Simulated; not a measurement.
# H₂O (triplet): one geometry, many settings at distance H1–H2 along a hydrogen transfer = 0.877 Å

Aim: run H₂O (triplet) at one geometry under a spread of methods and options, and see what each costs and gives.

Program: an electronic-structure code, Gaussian basis. Level of theory: the settings change from run to run. These are calculated values, not measurements.

5 further runs of the same task are left out: 4 that didn't finish, 1 set aside as unsound or not needed.

### Step 1. The system

The geometry derives from fragments relaxed apart (PBE0/def2-TZVP) and kept rigid, so it is no stationary point. A hydrogen atom is moved between rigid fragments.

3 atoms, charge 0, spin multiplicity 3.

Atoms are counted from 1 here; the program's logs count them from 0.

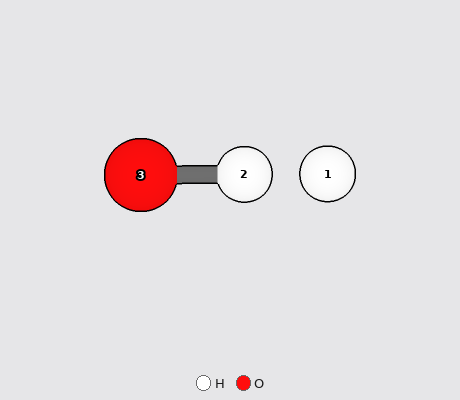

The structure; hydrogen white, oxygen red; atoms are numbered from 1 in the order of the file.

### Step 2. BCCD(T) on ROHF/cc-pVDZ

Input file in.yaml:

```yaml
crystal:
  periodic: [false, false, false]
  atoms:
    - {symbol: H, position_ang: [0.000000, 0.000000, -0.947667]}
    - {symbol: H, position_ang: [0.000000, 0.000000, -0.070667]}
    - {symbol: O, position_ang: [0.000000, 0.000000, 1.018333]}
basis:
  gaussian: {orbitals: cc-pVDZ}
magnetization: {spin_polarized: false, initial_magnetization: 2}
hamiltonian: {pseudopotentials: {relativity: scalar}}
correlation: {method: bccd_t, electrons: valence}
scf: {lower_state_search: full}
output: {forces: true}
```

Launch:

```sh
> dft run in.yaml --threads 1 --pin off --events-out ev --progress --plain --max-ram 2393MiB
```

What it wrote, cut to the lines that bear on the results:

```text
Functional definition: HF
  name "HF"
  cite "Fock, Z. Phys. 61, 126 (1930) doi:10.1007/BF01340294"
  parent pbe
[...]
213 factors; integrals over basis functions are off by at most 1.2e-3 eV
[...]
mean field -2065.20497007 eV, -75.8948828037 hartree, gradient 4.0e-6 eV, S^2 2.000000; 10 other end points of the search recorded, 0 dependent functions left out
[...]
determinant -2065.20497007 eV, -75.8948828037 hartree, with singles and doubles -2070.38583174 eV, -76.0852759586 hartree
determinant -2063.67762107 eV, -75.8387537633 hartree, with singles and doubles -2068.18177004 eV, -76.0042781850 hartree
1 core orbitals not correlated: weight in the atoms' cores, before any rotation towards them, 1.000 or more for the frozen orbitals, at most 0.000 for the correlated occupied ones
reference -2065.20497007 eV, -75.8948828037 hartree; 5, 3 occupied and 18, 20 virtual orbitals, 213 factors
second order -4.48959506 eV of doubles, -0.24155607 eV of singles
cycle   1  -5.18769016 eV  change   -6.8e-3 eV  update   4.3e-3
[...]
cycle   9  -5.18396066 eV  change   -8.7e-7 eV  update   9.2e-7
perturbative correction -0.06816590 eV, -0.0025050505 hartree
[...]
Total energy: -2070.45709662 eV, -76.0878948946 hartree
Relativity: scalar
Atom 0 at     0.000000     0.000000    -0.947667 Å, force     0.000000     0.000000    -1.896317 eV/Å
Atom 1 at     0.000000     0.000000    -0.070667 Å, force     0.000000    -0.000000     0.203036 eV/Å
Atom 2 at     0.000000     0.000000     1.018333 Å, force    -0.000000    -0.000000     1.693280 eV/Å
Dipole moment:    -0.000000    -0.000000    -0.211112 e Å
```

It took 1.1 s on 1 thread of Arm Neoverse V1, shared host.

From the report: correlation -5.2521 eV; largest double amplitude 0.06.

### Step 3. BCCD(T)/6-31G*

Input file in.yaml:

```yaml
crystal:
  periodic: [false, false, false]
  atoms:
    - {symbol: H, position_ang: [0.000000, 0.000000, -0.947667]}
    - {symbol: H, position_ang: [0.000000, 0.000000, -0.070667]}
    - {symbol: O, position_ang: [0.000000, 0.000000, 1.018333]}
basis:
  gaussian: {orbitals: "6-31G*"}
magnetization: {spin_polarized: false, initial_magnetization: 2}
hamiltonian: {xc: {name: PBE0}, pseudopotentials: {relativity: none}}
correlation: {method: bccd_t, electrons: outside_noble_gas}
```

Launched as before.

What it wrote, cut to the lines that bear on the results:

```text
Functional definition: PBE0
  name "PBE0"
  cite "Adamo & Barone, J. Chem. Phys. 110, 6158 (1999) doi:10.1063/1.478522"
  cite "Perdew, Burke & Ernzerhof, Phys. Rev. Lett. 77, 3865 (1996) doi:10.1103/PhysRevLett.77.3865"
  parent pbe
[...]
189 factors; integrals over basis functions are off by at most 6.9e-4 eV
[...]
mean field -2071.44508311 eV, -76.1242027284 hartree, gradient 7.5e-7 eV, S^2 2.000000; 0 other end points of the search recorded, 0 dependent functions left out
[...]
1 core orbitals not correlated: weight in the atoms' cores, before any rotation towards them, 1.000 or more for the frozen orbitals, at most 0.000 for the correlated occupied ones
reference -2063.42058983 eV, -75.8293080396 hartree; 5, 3 occupied and 13, 15 virtual orbitals, 189 factors
second order -4.10610738 eV of doubles, -0.29671295 eV of singles
cycle   1  -4.69155209 eV  change   -2.8e-1 eV  update   3.6e-2
[...]
cycle  10  -4.80575927 eV  change    2.1e-6 eV  update   2.4e-6
perturbative correction -0.05238792 eV, -0.0019252204 hartree
Total energy: -2068.27873702 eV, -76.0078416557 hartree
```

It took 0.7 s on 1 thread of Arm Neoverse V1, shared host.

From the report: correlation -4.8581 eV; largest double amplitude 0.06.

### Step 4. BCCD/def2-mTZVP

Input file in.yaml:

```yaml
crystal:
  periodic: [false, false, false]
  atoms:
    - {symbol: H, position_ang: [0.000000, 0.000000, -0.947667]}
    - {symbol: H, position_ang: [0.000000, 0.000000, -0.070667]}
    - {symbol: O, position_ang: [0.000000, 0.000000, 1.018333]}
basis:
  gaussian: {orbitals: def2-mTZVP}
magnetization: {spin_polarized: false, initial_magnetization: 2}
hamiltonian: {xc: {name: r2SCAN}}
correlation: {method: bccd, electrons: all}
output: {forces: true}
```

The command is unchanged.

What it wrote, cut to the lines that bear on the results:

```text
Functional definition: r2SCAN
  name "r2SCAN"
  cite "Furness, Kaplan, Ning, Perdew & Sun, J. Phys. Chem. Lett. 11, 8208 (2020) doi:10.1021/acs.jpclett.0c02405"
  cite "Furness, Kaplan, Ning, Perdew & Sun, J. Phys. Chem. Lett. 11, 9248 (2020) doi:10.1021/acs.jpclett.0c03077"
  parent r2scan
[...]
284 factors; integrals over basis functions are off by at most 1.2e-3 eV
[...]
mean field -2073.77914748 eV, -76.2099780119 hartree, gradient 5.6e-7 eV, S^2 2.000000; 0 other end points of the search recorded, 0 dependent functions left out
[...]
reference -2064.31634177 eV, -75.8622263160 hartree; 6, 4 occupied and 24, 26 virtual orbitals, 284 factors
second order -5.23239024 eV of doubles, -0.36636843 eV of singles
cycle   1  -5.76602569 eV  change   -1.6e-1 eV  update   4.3e-2
[...]
cycle  12  -5.90590597 eV  change    6.1e-7 eV  update   7.0e-7
[...]
Total energy: -2070.22224774 eV, -76.0792643574 hartree
Atom 0 at     0.000000     0.000000    -0.947667 Å, force    -0.000000     0.000000    -2.086698 eV/Å
Atom 1 at     0.000000     0.000000    -0.070667 Å, force    -0.000000     0.000000     0.645054 eV/Å
Atom 2 at     0.000000     0.000000     1.018333 Å, force    -0.000000    -0.000000     1.441643 eV/Å
Dipole moment:     0.000000    -0.000000    -0.256528 e Å
```

Run time: 2.6 s. Hardware: 1 thread of Arm Neoverse V1, shared host.

From the report: correlation -5.9059 eV; largest double amplitude 0.05.

### Step 5. CCSD on UHF/cc-pVTZ

Input file in.yaml:

```yaml
crystal:
  periodic: [false, false, false]
  atoms:
    - {symbol: H, position_ang: [0.000000, 0.000000, -0.947667]}
    - {symbol: H, position_ang: [0.000000, 0.000000, -0.070667]}
    - {symbol: O, position_ang: [0.000000, 0.000000, 1.018333]}
basis:
  gaussian: {orbitals: cc-pVTZ}
magnetization: {spin_polarized: true, initial_magnetization: 2}
hamiltonian: {pseudopotentials: {relativity: scalar}}
correlation: {method: ccsd, electrons: outside_noble_gas, diis_vectors: 12}
output: {forces: true}
```

Launched as before.

What it wrote, cut to the lines that bear on the results:

```text
Functional definition: HF
  name "HF"
  cite "Fock, Z. Phys. 61, 126 (1930) doi:10.1007/BF01340294"
  parent pbe
[...]
334 factors; integrals over basis functions are off by at most 1.2e-3 eV
[...]
mean field -2066.33465932 eV, -75.9363981179 hartree, gradient 3.1e-6 eV, S^2 2.039850; 5 other end points of the search recorded, 0 dependent functions left out
determinant -2066.33465932 eV, -75.9363981179 hartree, with singles and doubles -2072.50404781 eV, -76.1631189632 hartree
determinant -2064.49171991 eV, -75.8686713440 hartree, with singles and doubles -2070.16068160 eV, -76.0770018435 hartree
1 core orbitals not correlated: weight in the atoms' cores, before any rotation towards them, 1.000 or more for the frozen orbitals, at most 0.000 for the correlated occupied ones
reference -2066.33465932 eV, -75.9363981179 hartree; 5, 3 occupied and 52, 54 virtual orbitals, 334 factors
second order -5.58588033 eV of doubles, -0.00000000 eV of singles
cycle   1  -6.12158006 eV  change   -7.0e-1 eV  update   1.4e-2
[...]
cycle  10  -6.14040625 eV  change    4.9e-7 eV  update   1.1e-6
[...]
Total energy: -2072.47506557 eV, -76.1620538855 hartree
Relativity: scalar
Atom 0 at     0.000000     0.000000    -0.947667 Å, force     0.000000    -0.000000    -1.654975 eV/Å
Atom 1 at     0.000000     0.000000    -0.070667 Å, force     0.000000     0.000000     0.374392 eV/Å
Atom 2 at     0.000000     0.000000     1.018333 Å, force     0.000000     0.000000     1.280583 eV/Å
Dipole moment:     0.000000     0.000000    -0.239711 e Å
```

It took 3.8 s on 1 thread of Arm Neoverse V1, shared host.

From the report: ⟨S²⟩ of the determinant 2.040 (pure triplet: 2.00); correlation -6.1404 eV; T1 0.016; largest double amplitude 0.05.

### Step 6. CCSD(T)/cc-pVTZ

Changes to in.yaml since step 5:

```diff
@@ -9,4 +9,3 @@
 magnetization: {spin_polarized: true, initial_magnetization: 2}
-hamiltonian: {pseudopotentials: {relativity: scalar}}
-correlation: {method: ccsd, electrons: outside_noble_gas, diis_vectors: 12}
-output: {forces: true}
+hamiltonian: {xc: {name: PBE0}}
+correlation: {method: ccsd_t, electrons: valence, diis_vectors: 12}
```

Same command.

What it wrote, cut to the lines that bear on the results:

```text
Functional definition: PBE0
  name "PBE0"
  cite "Adamo & Barone, J. Chem. Phys. 110, 6158 (1999) doi:10.1063/1.478522"
  cite "Perdew, Burke & Ernzerhof, Phys. Rev. Lett. 77, 3865 (1996) doi:10.1103/PhysRevLett.77.3865"
  parent pbe
[...]
334 factors; integrals over basis functions are off by at most 1.2e-3 eV
[...]
mean field -2072.67510175 eV, -76.1694050798 hartree, gradient 2.3e-6 eV, S^2 2.010121; 0 other end points of the search recorded, 0 dependent functions left out
1 core orbitals not correlated: weight in the atoms' cores, before any rotation towards them, 1.000 or more for the frozen orbitals, at most 0.000 for the correlated occupied ones
reference -2064.77733787 eV, -75.8791676103 hartree; 5, 3 occupied and 52, 54 virtual orbitals, 334 factors
second order -5.88038575 eV of doubles, -0.13502038 eV of singles
cycle   1  -6.16551656 eV  change   -1.5e-1 eV  update   4.0e-2
[...]
cycle   9  -6.32586918 eV  change    7.6e-7 eV  update   8.3e-6
perturbative correction -0.17273086 eV, -0.0063477420 hartree
Total energy: -2071.27593791 eV, -76.1179867570 hartree
```

It took 1.7 s on 1 thread of Arm Neoverse V1, shared host.

From the report: ⟨S²⟩ of the determinant 2.010 (pure triplet: 2.00); correlation -6.4986 eV; T1 0.007; largest double amplitude 0.05. The orbitals are Kohn-Sham ones, so correlation energy and T1 don't compare with those on Hartree-Fock orbitals.

### Step 7. CISD/cc-pVTZ

Input file in.yaml:

```yaml
crystal:
  periodic: [false, false, false]
  atoms:
    - {symbol: H, position_ang: [0.000000, 0.000000, -0.947667]}
    - {symbol: H, position_ang: [0.000000, 0.000000, -0.070667]}
    - {symbol: O, position_ang: [0.000000, 0.000000, 1.018333]}
basis:
  gaussian: {orbitals: cc-pVTZ, point_charges: [{charge: 1.00, position_ang: [4.516, 0.374, 0.484]}]}
magnetization: {spin_polarized: false, initial_magnetization: 2}
correlation: {active_space: {ras: {orbitals: [3, 2, 52], electrons: 8, max_holes: 2, max_particles: 2}, fixed_orbitals: true}}
accuracy: high
```

Same command.

What it wrote:

```text
Functional definition: HF
  name "HF"
  cite "Fock, Z. Phys. 61, 126 (1930) doi:10.1007/BF01340294"
  parent pbe
  exchange = exact_x
  correlation = 0
780 factors; integrals over basis functions are off by at most 3.5e-9 eV
mean field evaluation 1: about -2064.0833 eV, gradient 1.1e1 eV
mean field evaluation 2: about -2064.0881 eV, gradient 1.1e1 eV
mean field evaluation 4: about -2064.5606 eV, gradient 2.2e0 eV
mean field evaluation 8: about -2064.5718 eV, gradient 1.7e-1 eV
mean field evaluation 16: about -2064.5730 eV, gradient 1.8e-8 eV
mean field evaluation 32: about -2064.5705 eV, gradient 2.7e-1 eV
mean field evaluation 64: about -2064.5440 eV, gradient 2.7e-1 eV
mean field -2064.57304908 eV, -75.8716601357 hartree, gradient 1.8e-8 eV, S^2 2.000000; 7 other end points of the search recorded, 0 dependent functions left out
reference -2064.57304908 eV, -75.8716601357 hartree; 6, 4 occupied and 52, 54 virtual orbitals, 780 factors
state -2070.94187277 eV, -76.1057100897 hartree
Total energy: -2070.94187277 eV, -76.1057100897 hartree
```

Run time: 5 s. Hardware: 1 thread of Arm Neoverse V1, shared host.

From the report: 224,613 determinants.

### Step 8. CCSD on ROHF/def2-SVP

Input file in.yaml:

```yaml
crystal:
  periodic: [false, false, false]
  atoms:
    - {symbol: H, position_ang: [0.000000, 0.000000, -0.947667]}
    - {symbol: H, position_ang: [0.000000, 0.000000, -0.070667]}
    - {symbol: O, position_ang: [0.000000, 0.000000, 1.018333]}
basis:
  gaussian: {orbitals: def2-SVP}
magnetization: {spin_polarized: false, initial_magnetization: 2}
correlation: {method: ccsd, electrons: all}
scf: {lower_state_search: light}
```

The command is unchanged.

What it wrote, cut to the lines that bear on the results:

```text
Functional definition: HF
  name "HF"
  cite "Fock, Z. Phys. 61, 126 (1930) doi:10.1007/BF01340294"
  parent pbe
[...]
230 factors; integrals over basis functions are off by at most 1.4e-3 eV
[...]
mean field -2061.95136367 eV, -75.7753149739 hartree, gradient 5.5e-6 eV, S^2 2.000000; 6 other end points of the search recorded, 0 dependent functions left out
[...]
determinant -2061.95136367 eV, -75.7753149739 hartree, with singles and doubles -2067.16194520 eV, -75.9668003135 hartree
determinant -2060.35331099 eV, -75.7165876212 hartree, with singles and doubles -2064.87719892 eV, -75.8828374363 hartree
reference -2061.95136367 eV, -75.7753149739 hartree; 6, 4 occupied and 18, 20 virtual orbitals, 230 factors
second order -4.52846834 eV of doubles, -0.24057606 eV of singles
cycle   1  -5.21056448 eV  change    1.7e-5 eV  update   2.5e-4
[...]
cycle   6  -5.21050011 eV  change   -5.4e-6 eV  update   1.5e-6
Total energy: -2067.16186378 eV, -75.9667973212 hartree
```

Run time: 0.58 s. Hardware: 1 thread of Arm Neoverse V1, shared host.

From the report: correlation -5.2105 eV; T1 0.020; largest double amplitude 0.06.

### Step 9. CCSDT on ROHF/def2-SVPD

Changes to in.yaml since step 8:

```diff
@@ -7,5 +7,7 @@
 basis:
-  gaussian: {orbitals: def2-SVP}
+  gaussian: {orbitals: def2-SVPD}
 magnetization: {spin_polarized: false, initial_magnetization: 2}
-correlation: {method: ccsd, electrons: all}
-scf: {lower_state_search: light}
+correlation: {method: ccsdt, electrons: outside_noble_gas}
+accuracy: high
+scf: {lower_state_search: off}
+output: {forces: true}
```

Launched as before.

What it wrote, cut to the lines that bear on the results:

```text
Functional definition: HF
  name "HF"
  cite "Fock, Z. Phys. 61, 126 (1930) doi:10.1007/BF01340294"
  parent pbe
[...]
636 factors; integrals over basis functions are off by at most 3.1e-9 eV
[...]
mean field -2062.14915917 eV, -75.7825838246 hartree, gradient 1.2e-8 eV, S^2 2.000000; 0 other end points of the search recorded, 0 dependent functions left out
1 core orbitals not correlated: weight in the atoms' cores, before any rotation towards them, 1.000 or more for the frozen orbitals, at most 0.000 for the correlated occupied ones
reference -2062.14915917 eV, -75.7825838246 hartree; 5, 3 occupied and 33, 35 virtual orbitals, 636 factors
second order -4.79797378 eV of doubles, -0.23641036 eV of singles
cycle   1  -5.30950642 eV  change   -2.7e-1 eV  update   6.0e-2
[...]
cycle  26  -5.62192875 eV  change  -1.6e-10 eV  update  8.7e-10
[...]
Total energy: -2067.77108792 eV, -75.9891858956 hartree
Atom 0 at     0.000000     0.000000    -0.947667 Å, force    -0.000000    -0.000000    -2.101269 eV/Å
Atom 1 at     0.000000     0.000000    -0.070667 Å, force     0.000000     0.000000     0.739073 eV/Å
Atom 2 at     0.000000     0.000000     1.018333 Å, force     0.000000    -0.000000     1.362197 eV/Å
Dipole moment:    -0.000000    -0.000000    -0.260415 e Å
Checks for a lower state left out: starts, cluster_reference, orbital_swaps, neighbouring_geometries, increment
```

Wall time 85 s (1 thread of Arm Neoverse V1, shared host); peak memory 0.68 GiB.

From the report: correlation -5.6219 eV; T1 0.026; largest double amplitude 0.06.

### Step 10. All runs side by side

Where basis and cores are those of an earlier UCCSDT(Q)/cc-pVTZ run (-2071.3074 eV), and the state is the same kind, the miss against it is given.

```
                                   level         correlated  functions  energy (eV)  from UCCSDT(Q) (meV)    time
BCCD(T) on ROHF/cc-pVDZ (relativity set)            valence         24   -2070.4571                         1.1 s
       BCCD(T)/6-31G* (on PBE0 orbitals)  outside noble gas         19   -2068.2787                         0.7 s
    BCCD/def2-mTZVP (on r2SCAN orbitals)                all         30   -2070.2222                         2.6 s
    CCSD on UHF/cc-pVTZ (relativity set)  outside noble gas         58   -2072.4751                         3.8 s
      CCSD(T)/cc-pVTZ (on PBE0 orbitals)            valence         58   -2071.2759                  31.4   1.7 s
    CISD/cc-pVTZ (beside a point charge)  outside noble gas         58   -2070.9419                           5 s
                   CCSD on ROHF/def2-SVP                all         24   -2067.1619                        0.58 s
                 CCSDT on ROHF/def2-SVPD  outside noble gas         39   -2067.7711                          85 s
```

### Step 11. Outcome

| quantity | value |
| --- | --- |
| runs | 8 |
| quickest | CCSD on ROHF/def2-SVP, 0.58 s |
| slowest | CCSDT on ROHF/def2-SVPD, 85 s |

Total energies in different bases, with other cores or another treatment of relativity can't be set against each other. CCSDT on ROHF/def2-SVPD took 147 times as long as CCSD on ROHF/def2-SVP; the jobs differ in more than the method. Cores frozen from Kohn-Sham orbitals shift the total energy.
